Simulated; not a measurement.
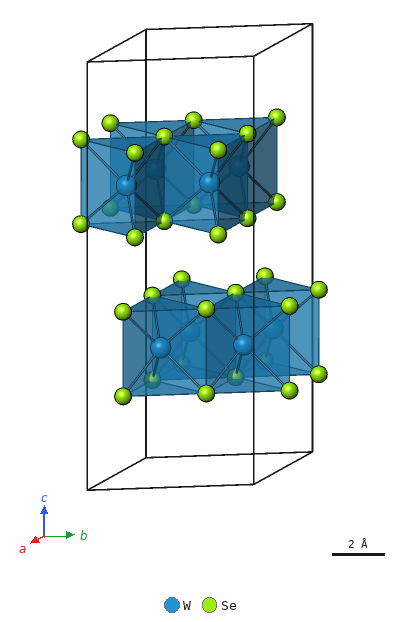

*The input geometry (polyhedral view of the 2 × 2 repeat of the cell, with the vacuum cut short, seen slightly off an axis; polyhedra are completed across the faces of the cell). An atom can appear more than once, as a periodic image.*

# Run report: WSe$_{2}$, single-point calculation

System: WSe$_{2}$ (P1, 6 atoms in the cell).
Method: DFT PBEsol, scalar-relativistic, plane waves, PAW, PAW set soft_1, no spin polarisation.

The structure derives from a Materials Project entry. Figures and captions count atoms from 1; the log counts them from 0 in places.

**The program's output**
```
Warning: [file] the record states the generating functional pbe (its physics header spells it `PBE`), which answers neither for hamiltonian.xc's functional nor for the pbesol family's — results may be inconsistent (PPs are generated against a specific XC)
Warning: [file] the record states the generating functional pbe (its physics header spells it `PBE`), which answers neither for hamiltonian.xc's functional nor for the pbesol family's — results may be inconsistent (PPs are generated against a specific XC)
Engine: dft, aarch64-unknown-linux-gnu
Pseudopotentials: kind: paw
Pseudopotential: W, paw, valence charge 14, recommended cutoff 420 eV (normal), [file]
Pseudopotential: Se, paw, valence charge 16, recommended cutoff 420 eV (normal), [file]
Functional definition: PBEsol
  exchange = pbesol_x
  correlation = pbesol_c
Crystal: 6 atoms, lattice volume = 222.206 Å³
Basis set: ecut = 420 eV, 4449 PW (Γ), exchange–correlation on 48×48×324 points (8 copies of the dense FFT grid, shifted against one another)
Bands: 56, of which v1, the nominal top of the filled ones, is band 46 counted from 1 (45 counted from 0)
Symmetry: 1 space group operations
Space group: P1 (ITA 1), of the structure as read, at distance tolerance 6.1e-5 Å
k-points: 82 of 162 (time reversal used)
Non-local potential: W, projectors of the file, l = 0: 3, l = 1: 2, l = 2: 2, l = 3: 1
Non-local potential: Se, projectors of the file, l = 0: 2, l = 1: 2, l = 2: 3, l = 3: 1
PAW form: soft (Blöchl's): semilocal exchange-correlation on the pseudo side does not see the compensation charge
PAW frozen core: W, regenerated for the run's functional, and the local potential with it (the file was generated under x = pbe(κ = 0.804, μ = 0.2195149727645171), c = pbe(β = 0.06672455060314922))
PAW frozen core: Se, regenerated for the run's functional, and the local potential with it (the file was generated under x = pbe(κ = 0.804, μ = 0.2195149727645171), c = pbe(β = 0.06672455060314922))
PAW one-centre angular grid: W, 590 points (default); XC on 64 Gauss nodes
PAW one-centre angular grid: Se, 590 points (default); XC on 64 Gauss nodes
Initial density: superposition of atomic densities (neutral atoms: chi_scale 0, normalization atom)
Initial wavefunctions: pseudopotential atomic-orbital guess
Functional: x = pbesol(κ = 0.804, μ = 0.12345679012345678), c = pbesol(β = 0.046)
iter 1 solved again at ethr=2.51e-3 eV; its pass at ethr=3.10e-3 eV (dr2=2.31e0 eV) is discarded
SCF iter   1: F=—  HF=-42216.223110 eV  |F-HF|=—  |Δ(HF+E_count)|=         —  Δρ=2.52e-2  dr2=2.35e0  ethr=2.51e-3  ⟨swp⟩=1.0  Hψ=25096  notcnv=0
preconditioner: auto → Resta (q_TF=auto, 2.355 Å⁻¹)  ε∞=3.7  [insulator: Δε(μ)=1.447 eV  Ē_g=9.148 eV  σ=0.050 eV  W_gap=1.00  n_scr=58 (ndim 8)  ℏωp=14.9 eV  f_vac=0.452  D(μ)=0.00/eV (n_scr^D=0)  ε∞_Penn≈3.7  vacuum switching on, ρ_ref=6.1e-3 e/Å³]
SCF iter   2: F=—  HF=-42215.684426 eV  |F-HF|=—  |Δ(HF+E_count)|=   5.39e-1  Δρ=1.39e-2  dr2=4.76e-1  ethr=2.51e-3  ⟨swp⟩=2.7  Hψ=8193  notcnv=0  defer=50
SCF iter   3: F=—  HF=-42215.560449 eV  |F-HF|=—  |Δ(HF+E_count)|=   1.24e-1  Δρ=4.78e-3  dr2=1.81e-1  ethr=5.17e-4  ⟨swp⟩=3.0  Hψ=7878  notcnv=0  defer=100
SCF iter   4: F=—  HF=-42215.536065 eV  |F-HF|=—  |Δ(HF+E_count)|=   2.44e-2  Δρ=1.69e-3  dr2=1.04e-2  ethr=1.96e-4  ⟨swp⟩=2.3  Hψ=6362  notcnv=0  defer=216
SCF iter   5: F=—  HF=-42215.536653 eV  |F-HF|=—  |Δ(HF+E_count)|=   5.87e-4  Δρ=4.93e-4  dr2=2.12e-3  ethr=1.13e-5  ⟨swp⟩=2.3  Hψ=7296  notcnv=0  defer=228
SCF iter   6: F=—  HF=-42215.537002 eV  |F-HF|=—  |Δ(HF+E_count)|=   3.50e-4  Δρ=3.29e-4  dr2=1.27e-3  ethr=2.30e-6  ⟨swp⟩=2.1  Hψ=6082  notcnv=0  defer=228
SCF iter   7: F=—  HF=-42215.537045 eV  |F-HF|=—  |Δ(HF+E_count)|=   4.22e-5  Δρ=1.14e-4  dr2=4.92e-5  ethr=1.38e-6  ⟨swp⟩=2.0  Hψ=4973  notcnv=0  defer=228
SCF iter   8: F=—  HF=-42215.537094 eV  |F-HF|=—  |Δ(HF+E_count)|=   4.97e-5  Δρ=4.19e-5  dr2=7.72e-6  ethr=5.35e-8  ⟨swp⟩=2.1  Hψ=8071  notcnv=0  defer=228
SCF iter   9: F=—  HF=-42215.537100 eV  |F-HF|=—  |Δ(HF+E_count)|=   5.88e-6  Δρ=1.06e-5  dr2=9.00e-7  ethr=8.39e-9  ⟨swp⟩=3.0  Hψ=9170  notcnv=0  defer=228
SCF iter  10: F=—  HF=-42215.537100 eV  |F-HF|=—  |Δ(HF+E_count)|=   3.89e-7  Δρ=8.41e-6  dr2=7.93e-7  ethr=9.79e-10  ⟨swp⟩=2.1  Hψ=5552  notcnv=0  defer=228
SCF iter  11: F=-42215.537100 eV  HF=-42215.537100 eV  |F-HF|=1.71e-8  |Δ(HF+E_count)|=   6.95e-8  Δρ=2.07e-6  dr2=1.74e-8  ethr=1.09e-10  ⟨swp⟩=16.9  Hψ=36260  notcnv=0
SCF 1 converged in 11 iterations: F = -42215.537100 eV  dr2 = 1.74e-8
  greatest PAW one-centre occupation: 1.000 electrons in one spin orbital (limit 2), on the Se atom at site 4 (counted from 0), in its partial waves of l = 2
```

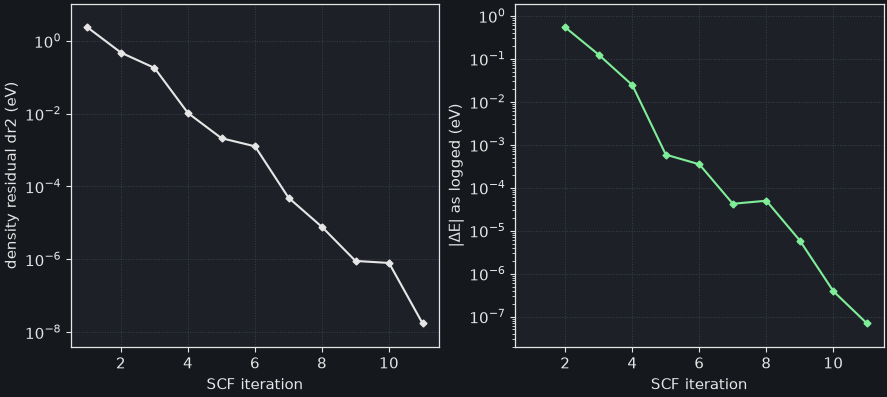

*Convergence of the self-consistent field: density residual dr2 and size of the energy change against the SCF iteration.*

The residual falls at every step.

```
WARN: The output density's exchange-correlation potential varies sharply where the density is thin. Do not read a vacuum level from v_tot or v_xc, or from such a field of the output density. On a cell that repeats whose density bears no net charge and no dipole along the vacuum's axis use v_es (v_loc + v_h of the components); under efield.dipole_correction with no amplitude use v_es + v_field, which holds any external_charges[].barrier, or the levels of the report's work_function block, which leave it out; under a non-zero efield.amplitude the vacuum is tilted and has no level; on a cell that repeats and bears such a dipole with no correction it is tilted too, and efield.dipole_correction with no amplitude gives each side of its ramp a level where efield: is served; in a cell that repeats whose density bears a net charge (total_charge, or a fill off its count) it is curved and has none; of a slab under crystal.periodic whose density bears no net charge use v_es, which has a level on each side, short of where the two are joined; of another it falls or rises all the way out and has none; of a slab beside external_charges read slab_vacuum_level instead, which it has where they leave it neutral. The grid or the basis barely resolves most such structure, and the values can differ between equally converged runs; as a rule a tighter scf.convergence.dr2_threshold does not remove it. Where the density itself ripples (under the LDA too) a higher basis.ecutwfc lessens it. The files hold the spikes' plane waves up to the density's cutoff. Files: v_tot_of_output_density and the like, and their columns of v_z.tsv (output.write_potential); v_xc_of_output_density and the like, and their columns of v_comp_z.tsv (output.write_potential_components). Measured: with its Gaussian average of σ = 0.25 Å subtracted twice, the exchange-correlation potential is over 0.1 eV at 5 of the grid points where the equally averaged density (valence and model cores) is under 1e-3 e/Å³, and 0.124 eV at the most among them, at an averaged density of 1.7e-8 e/Å³. See output.write_potential in the manual, Limitations
SCF converged after 11 iterations
Free energy (F): -42215.537100 eV
Harris-Foulkes:  -42215.537100 eV  (|F-HF|=1.71e-8)
Internal energy: -42215.537100 eV  (E = F + TS)
E sigma→0 (E₀):  -42215.537100 eV
Fermi energy:    5.087568 eV
--- Per-component energies (eV) ---
  E_band       = -2450.547505
  E_kinetic    = 1290.786697
  E_local      = -88099.735240  (includes V_loc(G=0)·N_el)
  E_nonlocal   = -1455.771589
  E_hartree    = 43862.542445
  E_xc         = -871.912629
  E_vxc        = -826.027913  (∫ρ·V_xc dr)
  E_paw        = -25247.322233  (= ΣΔE_a)
  E_vpaw       = -1084.863057  (= ΣTr[D̂ρ^β])
  E_aug_tail   = -0.001217  (compensation charges beyond the density's cutoff)
  E_ewald      = 28301.399144
  E_core_change = 4.477523  (= ΣΔE_core)
  E_smearing   = -0.000000  (= −TS)
  E_closure    = 0.000000  (closes the sum)
  Σ components = -42215.537100   (vs F -42215.537100, Δ=0.00e0)
--- Forces (eV/Å), atoms counted from 1 ---
  atom   1  W     -0.67392280    -0.00348968    -0.00109545
  atom   2  W     -0.02440977    -0.00351635    -0.00176064
  atom   3  Se     0.36330149     0.00484388     0.01751392
  atom   4  Se    -0.00879668    -0.00855041    -0.02327800
  atom   5  Se     0.35486559     0.01075476     0.00878194
  atom   6  Se    -0.01103823    -0.00004222    -0.00019074
  max |Σ_I F_I| component: 2.90e-5 eV/Å
--- Stress (GPa, compression-positive) ---
        0.012383       0.210742       0.222865
        0.210742       0.031053       0.040228
        0.222865       0.040228       0.102513
  P = ⅓ Tr σ = 0.0486 GPa (0.486 kbar)
--- Band table (eV; the first three rows and the last of 82) ---
  k-point 0: bands = ["-69.6002", "-69.5977", "-43.2537", "-43.2534", "-43.2530", "-43.2516", "-43.2409", "-43.2409", "-43.2401", "-43.2391", "-43.2247", "-43.2243", "-43.2242", "-43.2213", "-43.2123", "-43.2107", "-43.2077", "-43.2076", "-43.2073", "-43.2048", "-43.1938", "-43.1922", "-33.8719", "-33.8705", "-33.7190", "-33.7167", "-33.7165", "-33.7095", "-10.6609", "-10.5570", "-9.4000", "-9.2278", "-2.2937", "-1.8004", "1.4911", "1.9316", "1.9635", "1.9646", "2.0045", "2.5841", "2.9833", "3.1266", "3.1294", "3.2824", "3.7123", "4.3466", "7.1763", "7.3253", "7.3569", "7.4430", "7.5212", "7.5373", "7.5885", "7.6150", "8.7708", "8.9937"]
  k-point 1: bands = ["-69.6002", "-69.5977", "-43.2537", "-43.2534", "-43.2530", "-43.2516", "-43.2409", "-43.2409", "-43.2401", "-43.2391", "-43.2247", "-43.2243", "-43.2242", "-43.2213", "-43.2123", "-43.2107", "-43.2077", "-43.2076", "-43.2073", "-43.2048", "-43.1938", "-43.1922", "-33.8718", "-33.8705", "-33.7190", "-33.7167", "-33.7165", "-33.7095", "-10.6609", "-10.5570", "-9.4000", "-9.2278", "-2.2937", "-1.8004", "1.4911", "1.9316", "1.9635", "1.9646", "2.0045", "2.5841", "2.9833", "3.1267", "3.1294", "3.2824", "3.7123", "4.3466", "7.1763", "7.3253", "7.3569", "7.4430", "7.5212", "7.5373", "7.5885", "7.6150", "8.8386", "8.8779"]
  k-point 2: bands = ["-69.5988", "-69.5964", "-43.2536", "-43.2529", "-43.2528", "-43.2512", "-43.2409", "-43.2404", "-43.2399", "-43.2387", "-43.2248", "-43.2245", "-43.2244", "-43.2215", "-43.2121", "-43.2104", "-43.2079", "-43.2077", "-43.2075", "-43.2050", "-43.1935", "-43.1919", "-33.8657", "-33.8644", "-33.7465", "-33.7453", "-33.7235", "-33.7201", "-10.4703", "-10.3667", "-9.3000", "-9.1356", "-2.0534", "-1.5599", "1.2500", "1.4107", "1.4251", "2.0020", "2.1473", "2.1564", "2.7898", "2.8219", "3.0586", "3.2797", "3.7053", "4.1605", "6.7933", "6.9176", "6.9672", "7.0751", "7.2726", "7.3373", "7.6606", "7.7202", "9.1980", "9.3889"]
  k-point 81: bands = ["-69.5899", "-69.5874", "-43.2531", "-43.2515", "-43.2497", "-43.2488", "-43.2406", "-43.2389", "-43.2369", "-43.2359", "-43.2262", "-43.2259", "-43.2249", "-43.2220", "-43.2102", "-43.2092", "-43.2090", "-43.2086", "-43.2083", "-43.2055", "-43.1917", "-43.1901", "-33.9357", "-33.9336", "-33.8234", "-33.8216", "-33.7851", "-33.7795", "-8.7948", "-8.7285", "-8.4510", "-8.3830", "-1.6445", "-1.5473", "-0.6677", "-0.5505", "-0.0365", "0.1738", "1.0585", "1.1949", "2.0598", "2.1974", "2.2646", "2.5314", "3.5871", "3.6656", "6.2613", "6.6113", "7.0255", "7.0757", "7.5375", "7.9423", "8.4245", "8.8872", "9.8876", "10.3289"]
```

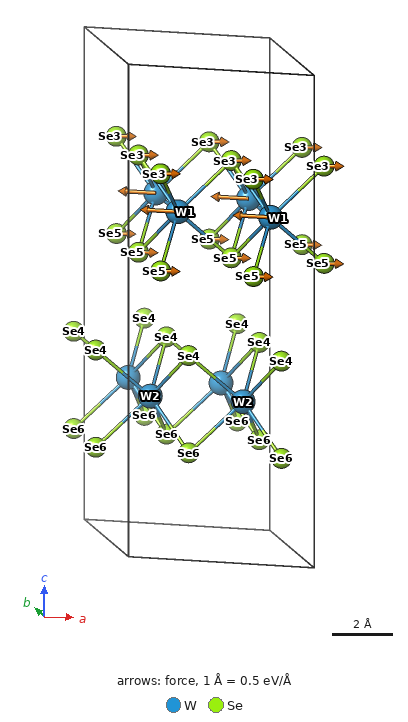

*Forces on the atoms as orange arrows (ball-and-stick view of the 2 × 2 repeat of the cell, with the vacuum cut short, seen slightly off an axis; bonded neighbours outside the cell are drawn too; atoms are numbered from 1 in the order of the input); the smallest are left out.*

The largest act on W1 (0.67 eV/Å); Se3 (0.36 eV/Å); Se5 (0.36 eV/Å). The geometry is not a stationary point of this energy.

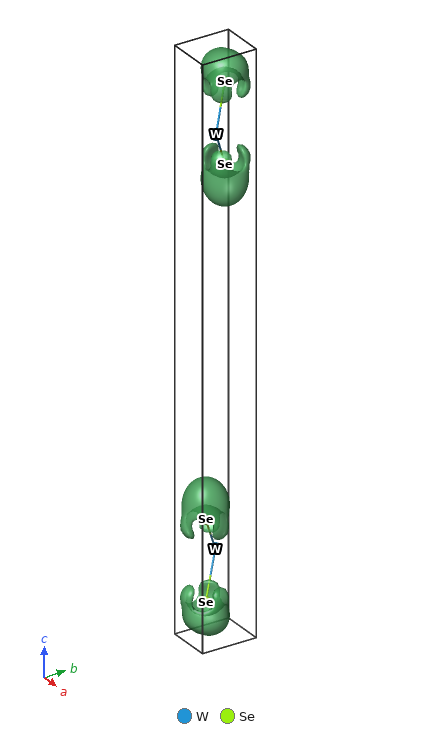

*Isosurface of the ELF at 0.75 (green), seen slightly off an axis. Only the valence region is drawn (cores and ρ < 0.01 e/Å³ removed). Sticks mark near contacts. The outline is the cell set on symmetry axes.*

Values along the shortest contacts: W–Se (2.50 Å): the ELF is about 0.55 at the midpoint. W–Se (2.55 Å): the ELF is about 0.50 at the midpoint. In a PAW calculation such maps are meaningful between the atoms, not at the nuclei.

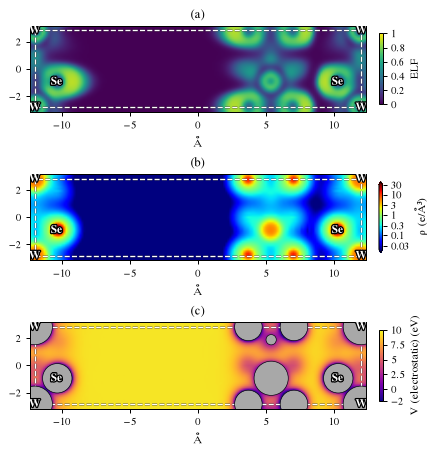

*(a) electron localisation function; (b) valence electron density; (c) electrostatic potential energy of an electron on the (110) plane of the conventional cell. Grey discs, where drawn, cover atomic cores.*

Atoms in the plane: W and Se. W–Se (2.52 Å): ρ at the midpoint is about 0.56 e/Å³; the ELF is about 0.55 at the midpoint. W–Se (2.52 Å): the density is about 0.56 e/Å³ at the midpoint; the ELF is about 0.50 at the midpoint. The density dies away to nearly zero in the voids. The strong features right at W lie inside the PAW spheres (semicore, d or f shells) and say nothing about bonding. Outside the cores the potential energy rises away from the atoms and is highest about 4.2 Å from the nearest atoms; outside the discs it spans about 11 eV, and its zero is arbitrary.

This output came from the following input.

**Input file**
```yaml
crystal:
  lattice:
    - [3.2705808386, 0.0, 0.0]
    - [-1.6352904193, 2.8324060913, 0.0]
    - [0.0, 0.0, 23.9869951139]
  atoms:
    - { symbol: W, position: [0.6112353542, 0.3333333333, 0.1376221416] }
    - { symbol: W, position: [0.3939775978, 0.6666666667, 0.8623778584] }
    - { symbol: Se, position: [0.2660669942, 0.6666666667, 0.2073407565] }
    - { symbol: Se, position: [0.7266644074, 0.3333333333, 0.9321940382] }
    - { symbol: Se, position: [0.267320607, 0.6666666667, 0.0678059618] }
    - { symbol: Se, position: [0.7278125356, 0.3333333333, 0.7926592435] }
basis:
  ecutwfc: 420
kpoints:
  mp_grid: { grid: [9, 9, 2] }
hamiltonian:
  xc: pbesol
  pseudopotentials: { kind: paw, paw: { folder: soft_1 } }
scf:
  occupations: { method: gaussian, width: 0.05 }
output:
  forces: true
  stress: true
  eigenvalues: true
  write_density: true
  write_potential: true
  elf: true
  volumetric_format: npy
```

Launch command:
```bash
dft run input.yaml --threads 2 --pin off --max-ram 4096MiB --backend cpu --events-out ev --progress --plain --runs-dir out
```

**Results in brief**

```csv
quantity,value
outcome,converged
space group (tolerance 0.01 Å),P1 (1)
electrons treated,92
free energy,−42215.5371 eV
Fermi energy,5.088 eV
gap on the k-point mesh,1.48 eV
pressure,0.05 GPa
largest force (length of the vector),0.674 eV/Å
hardware,"2 threads of Arm Neoverse N1, 98 GiB of memory available, shared host"
wall time,2.1 min (CPU time 4.3 min)
peak memory,0.92 GiB
```

**Notes**

The program warns: the PAW datasets were made with another functional; the exchange-correlation potential is rough where the density is thin. Spin–orbit coupling is left out, which matters for W.
